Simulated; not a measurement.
# CsCl (Pm-3m): phonons and vibrational spectra, part 2 of 2

Wanted: phonon frequencies of CsCl (Pm-3m) and what follows from them.

DFT PBE, scalar-relativistic, plane waves, PAW; PAW set soft_1.

So far. Step 3 (Tight relaxation): The forces vanish by symmetry and the pressure is 0.004 GPa, within the tolerances set. The cell now holds 37.19 Å³/atom. The relaxed cell has a = 4.206 Å (conventional setting).

### 4. Linear response at the zone centre

The zone centre is the only wavevector solved here; it holds the modes that light can see, as far as symmetry allows. The response to a homogeneous field gives the Born charges and the dielectric tensor.

File input.yaml:

```yaml
crystal:
  lattice:
    - [4.2056660179, 0.0, 0.0]
    - [0.0, 4.2056660179, 0.0]
    - [0.0, 0.0, 4.2056660179]
  atoms:
    - { symbol: Cs, position: [0.0, 0.0, 0.0] }
    - { symbol: Cl, position: [0.5, 0.5, 0.5] }
kpoints:
  mp_grid: { grid: [6, 6, 6] }
hamiltonian:
  xc: pbe
  pseudopotentials: { kind: paw, paw: { folder: soft_1 } }
scf:
  occupations: { method: fixed }
output:
  eigenvalues: true
phonons:
  method: dfpt
  dielectric: true
  rigid_motions: translations
```

The run is started by

```sh
> dft run input.yaml --threads 4 --pin off --max-ram 7168MiB --backend cpu --events-out ev --progress --plain --runs-dir out
```

Numbers of over 12 decimals in the logs are rounded to 6 here.

Log:

```text
[...]
Crystal: 2 atoms, lattice volume = 74.388 Å³
Basis set: ecut = 420 eV, 1419 PW (Γ), exchange–correlation on 60×60×60 points (8 copies of the dense FFT grid, shifted against one another)
Bands: 12, of which v1, the nominal top of the filled ones, is band 8 counted from 1 (7 counted from 0)
Symmetry: 48 space group operations
k-points: 40 of 216 (irreducible under 8 space group operations, time reversal used)
[...]
SCF iter   1: F=—  HF=-6754.872457 eV  |F-HF|=—  |Δ(HF+E_count)|=         —  Δρ=3.61e-2  dr2=1.73e0  ethr=3.10e-3  ⟨swp⟩=5.3  Hψ=2702  notcnv=0  defer=61
[...]
SCF iter   8: F=-6754.276631 eV  HF=-6754.276631 eV  |F-HF|=9.09e-13  |Δ(HF+E_count)|=  2.19e-10  Δρ=7.20e-8  dr2=4.11e-12  ethr=1.00e-12  ⟨swp⟩=10.2  Hψ=3713  notcnv=0
SCF 1 converged in 8 iterations: F = -6754.276631 eV  dr2 = 4.11e-12
[...]
DFPT response loops at Γ: preconditioner auto → none (the input reference at scf.mixing.eps_inf says where Resta's filter doesn't serve); β = 0.50; Broyden in place of MSR1
── the response to a field inside a basis, on 6×6×6 k-points: an SCF that follows is theirs, and a resumed run solves both again ──
Bands: 9, of which v1, the nominal top of the filled ones, is band 8 counted from 1 (7 counted from 0)
k-points: 10 of 216
[...]
Eigensolver: Dense (10 Hₖ)
SCF iter   1: F=—  HF=-6754.275529 eV  |F-HF|=—  |Δ(HF+E_count)|=         —  Δρ=4.40e-5  dr2=2.10e-7  ethr=1.00e-1
[...]
SCF iter   2: F=-6754.275531 eV  HF=-6754.275530 eV  |F-HF|=2.60e-7  |Δ(HF+E_count)|=   7.60e-7  Δρ=2.21e-5  dr2=5.25e-8  ethr=1.31e-9
SCF 1 converged in 2 iterations: F = -6754.275531 eV  dr2 = 5.25e-8
[...]
SCF converged after 8 iterations
Free energy (F): -6754.276631 eV
[...]
Internal energy: -6754.276631 eV  (E = F + TS)
E sigma→0 (E₀):  -6754.276631 eV
Fermi energy:    2.540633 eV
[...]
--- Band table (eV; the first three rows and the last of 40) ---
  k-point 0: bands = [... 4 lower, -3.4383, 2.5406, 2.5406, 2.5406, 7.5490, 7.9861, 7.9861, 12.3522]
  k-point 1: bands = [... 4 lower, -3.4107, 2.2309, 2.4966, 2.4966, 8.1324, 8.1569, 8.5740, 12.1249]
  k-point 2: bands = [... 4 lower, -3.3541, 1.7171, 2.4052, 2.4052, 8.6010, 9.2490, 10.0656, 11.8636]
  k-point 39: bands = [... 4 lower, -3.9013, 1.5900, 1.5900, 1.5900, 10.7867, 10.7867, 10.7867, 12.6577]
--- Phonons (Γ-DFPT): 2 representative perturbations + reference, on 40 of 216 k-points (Σ response iterations 7) ---
  k mesh reduced under 8 symmetry operations, with k and −k counted as one. Each operation leaves every solved perturbation unchanged. A smaller set is not considered because the run solves the response to a homogeneous field
  ASR residual: 5.977e-4 → 0.000e0 eV/Å²; symmetrization residual: 3.930e-6 eV/Å²
  ASR residual per site (eV/Å²): 5.98e-4 7.76e-5
  Γ frequencies (cm⁻¹): 0.00 0.00 0.00 74.02 74.02 74.02
  ε∞ (high-frequency dielectric tensor):
        2.740063    -0.000000     0.000000
       -0.000000     2.740063     0.000000
        0.000000     0.000000     2.740063
  ε⁰ (static dielectric tensor: ions relaxed, cell fixed):
       10.268318    -0.000000    -0.000000
       -0.000000    10.268318    -0.000000
       -0.000000    -0.000000    10.268318
  ε⁰ − ε∞ (ionic part):
        7.528255    -0.000000    -0.000000
       -0.000000     7.528255    -0.000000
       -0.000000    -0.000000     7.528255
  softest optical mode at Γ: 74.02 cm⁻¹; the repairs (sum rule, projections) moved no ω² at Γ by more than (1.18 cm⁻¹)²
  Born effective charges Z* (e; rows j = field, columns β = displacement):
    site 0:
         1.32102   -0.00000    0.00000
        -0.00000    1.32102    0.00000
        -0.00000    0.00000    1.32102
    site 1:
        -1.32102    0.00000    0.00000
         0.00000   -1.32102    0.00000
         0.00000   -0.00000   -1.32102
  Z* charge neutrality: 4.224e-4 e pre-enforcement
  solved inside a basis spanned on kpoints, on 6×6×6 k-points, its susceptibility summed on 10×10×10: ε∞ is read to err by 5.3e-3, Z* by 9.7e-3 e (field_mesh: kpoints solves on kpoints); Z* is corrected for what the basis lacks
  optical modes at Γ without the LO–TO term, one row a degenerate level:
      ω (cm⁻¹)  modes    IR ((D/Å)²/amu)
         74.02      3             4.3159
  optical modes at Γ + LO–TO along q̂ = [1.0000, 0.0000, 0.0000]:
      ω (cm⁻¹)  modes    IR ((D/Å)²/amu)
         74.02      2             2.8772
        143.29      1             1.4386
  optical modes at Γ + LO–TO along q̂ = [0.0000, 1.0000, 0.0000]:
      ω (cm⁻¹)  modes    IR ((D/Å)²/amu)
         74.02      2             2.8772
        143.29      1             1.4386
  optical modes at Γ + LO–TO along q̂ = [0.0000, 0.0000, 1.0000]:
      ω (cm⁻¹)  modes    IR ((D/Å)²/amu)
         74.02      2             2.8772
        143.29      1             1.4386
```

Wall time 51 s (4 threads of Intel Xeon at 2.50GHz (Skylake/Cascade Lake), shared host); peak memory 0.5 GiB; 57 s of CPU time.

This step gave:

```
sum-rule residual before enforcement                    : 5.98e-4 eV/Å²
miss of the charge sum rule                             : 4.22e-4 e
estimated error of the dielectric tensor                : 0.005284
estimated error of the Born charges                     : 0.009653 e
point group                                             : m-3m
highest optical mode at the zone centre (no LO-TO term) : 74.02 cm⁻¹
lowest optical zone-centre mode                         : 74.02 cm⁻¹
mean high-frequency dielectric constant                 : 2.740
largest Born charge (third of the trace)                : 1.321 e
mean static dielectric constant                         : 10.27
top of the zone-centre spectrum with the field          : 143.3 cm⁻¹
```

Without the LO-TO term. Patterns of degenerate modes are one choice out of their space. The modes at Γ (shares of kinetic energy by element, %):

```tsv
mode	frequency (cm⁻¹)	symmetry	Cs %	Cl %
1	0.0	acoustic	79	21
2	0.0	acoustic	79	21
3	0.0	acoustic	79	21
4	74.0	T1u	21	79
5	74.0	T1u	21	79
6	74.0	T1u	21	79
```

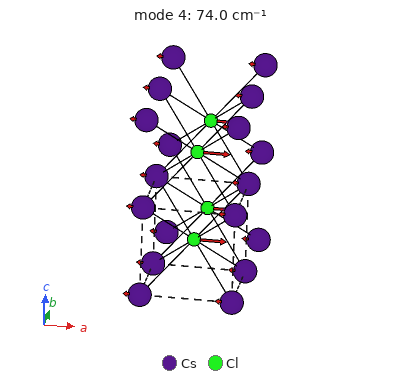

Displacement patterns of mode 4 at Γ; arrows are exaggerated. 1×2×2 cells are drawn. Some periodic images of atoms are drawn too.

Optical modes at the zone centre, without and with the macroscopic field of the longitudinal modes; each column is sorted by frequency, so a row need not hold one and the same mode. Modes with and without the field, by row:

```tsv
rank among optical modes	no field (cm⁻¹)	q along (1, 0, 0) (cm⁻¹)
1	74	74
2	74	74
3	74	143.3
```

Born charge (rows field, columns displacement) (e), principal values of the symmetric part by kind of site:

```tsv
atom	atoms with these values	low	middle	high	mean
Cs1	1	1.32	1.32	1.32	1.32
Cl2	1	-1.32	-1.32	-1.32	-1.32
```

In full for Cs1:

```
1.32 0.00 0.00
0.00 1.32 0.00
0.00 0.00 1.32
```

High-frequency dielectric tensor:

```
2.74 0.00 0.00
0.00 2.74 0.00
0.00 0.00 2.74
```

Static dielectric tensor (ions relaxed, fixed cell):

```
10.27  0.00  0.00
 0.00 10.27  0.00
 0.00  0.00 10.27
```

Transverse modes. Lines of the infrared spectrum (strongest = 100):

```tsv
position (cm⁻¹)	label	relative intensity
74	T1u	100
```

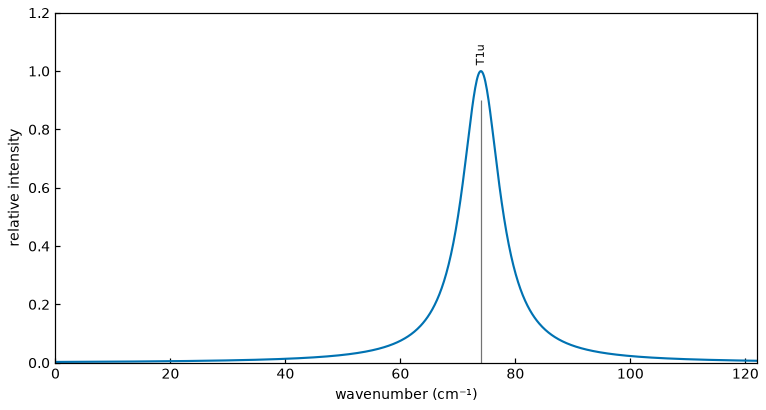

The infrared spectrum, broadened with Lorentzians of width 8 cm⁻¹; bars mark the lines.

Before it was imposed, the acoustic sum rule was missed by 6.0e-4 eV/Å² and the charge sum rule by 4.2e-4 e. Small misses are needed for a sound result but don't prove that mesh and cutoff are converged. The lowest optical mode is real, 74.0 cm⁻¹.

### 5. What came out

* space group after relaxation (within 0.01 Å): Pm-3m
* volume per atom: 37.2 Å³
* gap on the k-mesh: 5.01 eV
* highest optical mode at the zone centre (no LO-TO term): 74.0 cm⁻¹
* top of the zone-centre spectrum with the field: 143 cm⁻¹
* lowest optical zone-centre mode: 74.0 cm⁻¹
* mean high-frequency dielectric constant: 2.74
* mean static dielectric constant: 10.3
* largest Born charge (third of the trace): 1.32 e
* imaginary modes at Γ (the only wavevector solved): none

**Reading.** The structure is stable against zone-centre distortions, since no mode there is imaginary; other wavevectors were not solved, so zone-boundary instabilities are untested. Without the field, the optical modes at Γ form one degenerate level at 74 cm⁻¹. No dispersion was computed. The highest mode in this list at Γ, 74.0 cm⁻¹, is mostly motion of Cl (79 % of the kinetic energy). With the macroscopic field of the longitudinal modes the top of the zone-centre spectrum lies at 143 cm⁻¹, against 74 cm⁻¹ without it. Lattice motion raises the mean dielectric constant from 2.740 to 10.27. The strongest infrared line is at 74 cm⁻¹. Spin-orbit coupling is left out, which can matter for the heavy elements here. These are harmonic frequencies at zero temperature: anharmonic shifts, linewidths and thermal expansion are left out.

[Logs are printed without paths, hosts, clocks, repeated set-up lines and the standing remarks that a program may print on its own settings, such as how far it seeks lower states.]

[Hosts, paths, dates, database ids (printed as entryN), source tags and the programs' standing remarks are cut or masked in the printed files.]
